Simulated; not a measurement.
**Ge3N4 (Fd-3m): how G0W0 depends on its starting point**

Aim: G0W0 for Ge3N4 (Fd-3m) on several starting functionals, at one mesh, band count and screening cutoff.

Main program and level: unnamed code; G0W0 on several functionals, plane waves, PAW.

### Step 1. Set-up

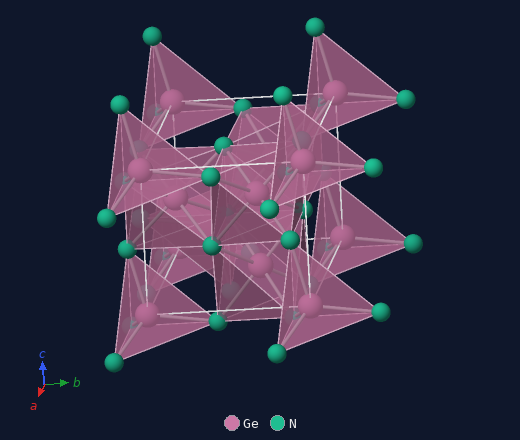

Start, viewed slightly off an axis; germanium pink, nitrogen teal. Some periodic images of atoms are drawn too.

Coordinates:

```xyz
14
Lattice="0.0000 4.1546 4.1546 4.1546 0.0000 4.1546 4.1546 4.1546 0.0000" Properties=species:S:1:pos:R:3 pbc="T T T"
Ge    5.1932    5.1932    5.1932
Ge    5.1932    3.1159    3.1159
Ge    3.1159    3.1159    5.1932
Ge    3.1159    5.1932    3.1159
Ge    0.0000    0.0000    0.0000
Ge    2.0773    2.0773    2.0773
N     3.1840    3.1840    3.1840
N     7.2023    5.2613    5.2613
N     5.1251    5.1251    3.1840
N     5.2613    7.2023    5.2613
N     3.1840    5.1251    5.1251
N     7.2023    7.2023    7.2023
N     5.1251    3.1840    5.1251
N     5.2613    5.2613    7.2023
```

The cell and positions come from the Crystallography Open Database and are kept as given unless a step says otherwise. This is not the form that Ge3N4 usually takes at ambient conditions.

### Step 2. G0W0 on PBE

G0W0 replaces the xc potential by the self-energy, built once from these orbitals. Only a window of levels is corrected, while the sums run over the empty bands that the input names. This step takes PAW set soft_1 files.

This step: G0W0 on PBE, plane waves, PAW; PAW set soft_1.

input.yaml

```yaml
crystal:
  lattice:
    - [0.0, 4.15455, 4.15455]
    - [4.15455, 0.0, 4.15455]
    - [4.15455, 4.15455, 0.0]
  atoms:
    - { symbol: Ge, position: [0.625, 0.625, 0.625] }
    - { symbol: Ge, position: [0.125, 0.625, 0.625] }
    - { symbol: Ge, position: [0.625, 0.625, 0.125] }
    - { symbol: Ge, position: [0.625, 0.125, 0.625] }
    - { symbol: Ge, position: [0.0, 0.0, 0.0] }
    - { symbol: Ge, position: [0.25, 0.25, 0.25] }
    - { symbol: "N", position: [0.3832, 0.3832, 0.3832] }
    - { symbol: "N", position: [0.3996, 0.8668, 0.8668] }
    - { symbol: "N", position: [0.3832, 0.3832, 0.8504] }
    - { symbol: "N", position: [0.8668, 0.3996, 0.8668] }
    - { symbol: "N", position: [0.8504, 0.3832, 0.3832] }
    - { symbol: "N", position: [0.8668, 0.8668, 0.8668] }
    - { symbol: "N", position: [0.3832, 0.8504, 0.3832] }
    - { symbol: "N", position: [0.8668, 0.8668, 0.3996] }
kpoints:
  mp_grid: { grid: [4, 4, 4] }
hamiltonian:
  xc: pbe
  pseudopotentials: { kind: paw, paw: { folder: soft_1 } }
scf:
  occupations: { method: fixed }
gw:
  n_empty_bands: 365
  ecut_chi: 108
  qp_bands: [v4, c4]
  qp_kpoints: band_edges
  screening: { model: contour_deformation }
```

Run with:

```console
$ dft run input.yaml --threads 2 --pin off --max-ram 73728MiB --backend cuda --events-out ev --progress --plain --runs-dir out --devices 1 --max-vram 13GiB
```

Numbers of over 12 decimals in the logs are rounded to 6 here.

Log:

```text
GPUs: using 1 of 1 available (devices: 1).
Engine: dft, x86_64-unknown-linux-gnu
Pseudopotentials: kind: paw
Pseudopotential: Ge, paw, valence charge 14, recommended cutoff 420 eV (normal), soft_1/Ge.paw
Pseudopotential: N, paw, valence charge 5, recommended cutoff 420 eV (normal), soft_1/N.paw
Functional definition: PBE
  parameter kappa = 0.804
  parameter beta = 0.066725
  exchange = pbe_x(kappa = kappa, mu = beta*pi^2/3)
  correlation = pbe_c(beta = beta)
device memory: the entry about to start is reckoned to put 2.6 GiB on a device that reports 57.4 GiB free (of which the cap on the GPU budget leaves the run 13.0 GiB)
GPU FFT provider: cuFFT
GPU libraries: cuBLAS 13.8.2, cuFFT 12.4.0, cuSOLVER 12.3.4
Crystal: 14 atoms, lattice volume = 143.417 Å³
Basis set: ecut = 420 eV, 2741 PW (Γ)
Bands: 76, of which v1, the nominal top of the filled ones, is band 62 counted from 1 (61 counted from 0)
Symmetry: 48 space group operations
Space group: Fd-3m (ITA 227), of the structure as read, at distance tolerance 5.2e-5 Å
k-points: 8 of 64
Non-local potential: Ge, projectors of the file, l = 0: 2, l = 1: 2, l = 2: 3, l = 3: 1
Non-local potential: N, projectors of the file, l = 0: 2, l = 1: 2, l = 2: 1
PAW form: soft (Blöchl's): semilocal exchange-correlation on the pseudo side does not see the compensation charge
PAW one-centre angular grid: Ge, 590 points (default); XC on 64 Gauss nodes
PAW one-centre angular grid: N, 110 points (default); XC on 64 Gauss nodes
Initial density: superposition of atomic densities (chi_scale 0.1, normalization cell, long waves kept (reshape's long-wave potential 0.00 eV rms))
Initial wavefunctions: pseudopotential atomic-orbital guess
GPU buffer pool allocated for 64000 grid points (all kernels)
GPU transforms: local potential and band sums: pruned to the plane-wave sphere, on 40×40×40
Functional: x = pbe(κ = 0.804, μ = 0.219515), c = pbe(β = 0.066725)
SCF iter   1: F=—  HF=-28845.717235 eV  |F-HF|=—  |Δ(HF+E_count)|=         —  Δρ=1.20e-1  dr2=1.86e1  ethr=3.10e-3  ⟨swp⟩=4.9  Hψ=2006  notcnv=0  defer=88
preconditioner: auto → Resta (q_TF=auto, 2.663 Å⁻¹)  ε∞=3.6  [insulator: Δε(μ)=2.795 eV  Ē_g=21.534 eV  n_scr=58 (ndim 8)  ℏωp=34.5 eV  f_vac=0.000  ε∞_Penn≈3.6]
SCF iter   2: F=—  HF=-28840.770424 eV  |F-HF|=—  |Δ(HF+E_count)|=    4.95e0  Δρ=4.57e-2  dr2=1.52e0  ethr=3.10e-3  ⟨swp⟩=2.9  Hψ=1024  notcnv=0  defer=85
SCF iter   3: F=—  HF=-28840.606759 eV  |F-HF|=—  |Δ(HF+E_count)|=   1.64e-1  Δρ=2.02e-2  dr2=3.22e-1  ethr=1.23e-3  ⟨swp⟩=2.1  Hψ=729  notcnv=0  defer=91
SCF iter   4: F=—  HF=-28840.602165 eV  |F-HF|=—  |Δ(HF+E_count)|=   4.59e-3  Δρ=2.91e-3  dr2=1.26e-2  ethr=2.60e-4  ⟨swp⟩=3.0  Hψ=1066  notcnv=0  defer=91
SCF iter   5: F=—  HF=-28840.595381 eV  |F-HF|=—  |Δ(HF+E_count)|=   6.78e-3  Δρ=1.58e-3  dr2=2.78e-3  ethr=1.02e-5  ⟨swp⟩=2.0  Hψ=1064  notcnv=0  defer=93
SCF iter   6: F=—  HF=-28840.597899 eV  |F-HF|=—  |Δ(HF+E_count)|=   2.52e-3  Δρ=2.23e-4  dr2=6.60e-5  ethr=2.24e-6  ⟨swp⟩=2.1  Hψ=854  notcnv=0  defer=93
SCF iter   7: F=—  HF=-28840.597990 eV  |F-HF|=—  |Δ(HF+E_count)|=   9.18e-5  Δρ=4.84e-5  dr2=2.48e-6  ethr=5.32e-8  ⟨swp⟩=2.0  Hψ=1095  notcnv=0  defer=69
SCF iter   8: F=—  HF=-28840.597995 eV  |F-HF|=—  |Δ(HF+E_count)|=   4.84e-6  Δρ=8.50e-6  dr2=9.45e-8  ethr=8.06e-11  ⟨swp⟩=13.8  Hψ=2826  notcnv=0
SCF iter   9: F=-28840.597995 eV  HF=-28840.597995 eV  |F-HF|=1.44e-8  |Δ(HF+E_count)|=   5.80e-8  Δρ=4.88e-6  dr2=2.53e-8  ethr=7.62e-11  ⟨swp⟩=3.4  Hψ=1616  notcnv=0
SCF 1 converged in 9 iterations: F = -28840.597995 eV  dr2 = 2.53e-8
  greatest PAW one-centre occupation: 0.999 electrons in one spin orbital (limit 2), on the Ge atom at site 1 (counted from 0), in its partial waves of l = 2
device memory: the entry about to start is reckoned to put 3.3 GiB on a device that reports 57.4 GiB free (of which the cap on the GPU budget leaves the run 13.0 GiB)
NSCF: frozen V_eff on 8 k-points
the band table was solved once the SCF had ended and its energy, with any forces and stress, was formed, with the checks that follow a solve (2452 applications of the Hamiltonian). They found nothing against the state; the energy, forces and stress were not computed again (output.eigenvalues in the input reference)
device memory: the entry about to start is reckoned to put 3.2 GiB on a device that reports 57.4 GiB free (of which the cap on the GPU budget leaves the run 13.0 GiB)
NSCF: frozen V_eff on 8 k-points
G₀W₀ screening: q 1/8
[... further progress lines ...]
device memory: the entry about to start is reckoned to put 1.1 GiB on a device that reports 52.1 GiB free (of which the cap on the GPU budget leaves the run 13.0 GiB)
NSCF: frozen V_eff on 1 k-points
SCF converged after 9 iterations
Free energy (F): -28840.597995 eV
Harris-Foulkes:  -28840.597995 eV  (|F-HF|=1.44e-8)
Internal energy: -28840.597995 eV  (E = F + TS)
E sigma→0 (E₀):  -28840.597995 eV
Fermi energy:    11.533242 eV
--- Per-component energies (eV) ---
  E_band       = -425.909896
  E_kinetic    = 1593.269986
  E_local      = -12630.853098  (includes V_loc(G=0)·N_el)
  E_nonlocal   = 1625.032789
  E_hartree    = 5980.357031
  E_xc         = -899.697001
  E_vxc        = -988.562727  (∫ρ·V_xc dr)
  E_paw        = -13148.008494  (= ΣΔE_a)
  E_vpaw       = -1985.516759  (= ΣTr[D̂ρ^β])
  E_aug_tail   = 0.007223  (compensation charges beyond the density's cutoff)
  E_ewald      = -11360.706431
  E_smearing   = -0.000000  (= −TS)
  E_closure    = -0.000000  (closes the sum)
  Σ components = -28840.597995   (vs F -28840.597995, Δ=0.00e0)
--- Band table (eV; the first three rows and the last of 8) ---
  k-point 0: bands = [... 58 lower, 11.2276, 11.5270, 11.5270, 11.5270, 13.4215, 13.6668, 13.6668, 13.6668, ... 10 higher]
  k-point 1: bands = [... 58 lower, 10.9607, 11.2722, 11.4368, 11.4368, 14.1835, 14.6319, 14.6319, 14.9232, ... 10 higher]
  k-point 2: bands = [... 58 lower, 10.8562, 10.9811, 11.4378, 11.4378, 15.0646, 15.1653, 16.2452, 16.2452, ... 10 higher]
  k-point 7: bands = [... 58 lower, 10.3776, 10.3776, 11.1241, 11.1241, 16.5868, 16.5868, 17.1341, 17.1341, ... 10 higher]
--- G₀W₀: contour deformation, 6 samples at zero and on the imaginary axis and 2 off it, 64 q-points, 365 empty bands' worth ---
  eigenvalues of the whole cell's RPA ε∞ on this k-mesh (on a slab, of 1 + 4πα/V) = 7.0377, 7.0377, 7.0377; static W/v taken at q = 0 is 0.142091
  bands read: the sum over 427 bands ends inside a degenerate multiplet in 4 slots, whose members it reads at an even weight; the widest, k=0: bands 427 to 429 (counted from 1) at 1/3 each
  gw.qp_kpoints: band_edges: 8 of 8 stored k-points solved, in 1 pass; an edge of the gap read off the rows below is read off those points alone
    ik  band        ε_KS         Σx   Σc(E_QP)       V_xc       Z   E_QP_lin       E_QP  E_QP is
     0    59     11.2276   -22.4611     3.3167   -18.8377  0.7697    10.9199    10.9209  root
     0    60     11.5270   -22.2547     3.2721   -18.7061  0.7702    11.2498    11.2505  root
     0    61     11.5270   -22.2547     3.2721   -18.7061  0.7702    11.2498    11.2505  root
     0    62     11.5270   -22.2547     3.2721   -18.7061  0.7702    11.2498    11.2505  root
     0    63     13.4215   -14.4386    -3.6810   -18.9904  0.8022    14.2977    14.2924  root
     0    64     13.6668   -10.8905    -3.7271   -15.1281  0.8160    14.1791    14.1773  root
     0    65     13.6668   -10.8905    -3.7271   -15.1281  0.8160    14.1791    14.1773  root
     0    66     13.6668   -10.8905    -3.7271   -15.1281  0.8160    14.1791    14.1773  root
     1    59     10.9607   -21.9295     3.2209   -18.4017  0.7712    10.6529    10.6539  root
     1    60     11.2722   -22.0400     3.3181   -18.4114  0.7692    10.9606    10.9617  root
     1    61     11.4368   -22.2736     3.2126   -18.7889  0.7708    11.1639    11.1647  root
     1    62     11.4368   -22.2736     3.2126   -18.7889  0.7708    11.1639    11.1647  root
     1    63     14.1835   -11.6630    -3.8994   -16.2181  0.8105    14.8424    14.8392  root
     1    64     14.6319   -10.9496    -3.9587   -15.5092  0.8115    15.2356    15.2328  root
     1    65     14.6319   -10.9496    -3.9587   -15.5092  0.8115    15.2356    15.2328  root
     1    66     14.9232   -13.1661    -4.0487   -18.0752  0.7992    15.7900    15.7835  root
     2    59     10.8562   -21.9604     3.2147   -18.4347  0.7714    10.5441    10.5452  root
     2    60     10.9811   -21.8115     3.3765   -18.0875  0.7678    10.6323    10.6336  root
     2    61     11.4378   -22.2792     3.1946   -18.8132  0.7709    11.1657    11.1664  root
     2    62     11.4378   -22.2792     3.1946   -18.8132  0.7709    11.1657    11.1664  root
     2    63     15.0646   -11.1316    -4.2924   -16.1412  0.8046    15.7865    15.7819  root
     2    64     15.1653   -12.5479    -4.2712   -17.7091  0.8016    16.0625    16.0552  root
     2    65     16.2452   -11.9045    -4.4382   -17.2497  0.7992    17.1607    17.1522  root
     2    66     16.2452   -11.9045    -4.4382   -17.2497  0.7992    17.1607    17.1522  root
[...]
7    59     10.3776   -21.7786     3.3949   -18.0059  0.7671     9.9980     9.9998  root
     7    60     10.3776   -21.7786     3.3949   -18.0059  0.7671     9.9980     9.9998  root
     7    61     11.1241   -21.9690     3.2447   -18.4044  0.7701    10.8030    10.8041  root
     7    62     11.1241   -21.9690     3.2447   -18.4044  0.7701    10.8030    10.8041  root
     7    63     16.5868   -12.8601    -4.7452   -18.6900  0.7782    17.6875    17.6714  root
     7    64     16.5868   -12.8601    -4.7452   -18.6900  0.7782    17.6875    17.6714  root
     7    65     17.1341   -13.1267    -4.7118   -18.9230  0.7866    18.2336    18.2186  root
     7    66     17.1341   -13.1267    -4.7118   -18.9230  0.7866    18.2336    18.2186  root
```

It took 28 s on 1 × NVIDIA H100 80GB HBM3 (shared by 6 runs) with 2 threads of AMD EPYC 7R13 (Zen 3), shared host; peak memory 1.5 GiB; 40 s of CPU time.

Numbers from this step:

| Quantity | Value |
| --- | --- |
| bands summed | 427 |
| RPA ε∞ on this mesh (eigenvalues) | 7.038, 7.038, 7.038 |
| plane waves in the screening matrix | 339 |
| q-points in the mesh | 64 |
| G0W0 gap on the mesh | 2.891 eV |
| k of the valence top | 0, 0.25, -0.25 |
| k of the conduction bottom | 0, 0, 0 |
| starting gap on the mesh | 1.888 eV |
| Z at the valence top | 0.7717 |
| Z at the conduction bottom | 0.8160 |
| least direct G0W0 gap on the computed points | 2.927 eV |

The gap on the mesh goes from 1.89 eV to 2.89 eV, a correction of +1.00 eV, though a band edge has moved to another state.

(Continued in part 2 of 2.)

[Paths, hosts, dates, memory and timing lines, banners, echoed tables and standing remarks are left out of the program output.]

[Logs are printed without paths, hosts, clocks, repeated set-up lines and the standing remarks that a program may print on its own settings, such as how far it seeks lower states.]

[Runs of the session that timed out or met a known fault of the program may be left out.]

[Cells called generated may have been cut or substituted from an entry of the Crystallography Open Database or the Materials Project.]

[Hosts, paths, dates, database ids (printed as entryN), source tags and the programs' standing remarks are cut or masked in the printed files.]
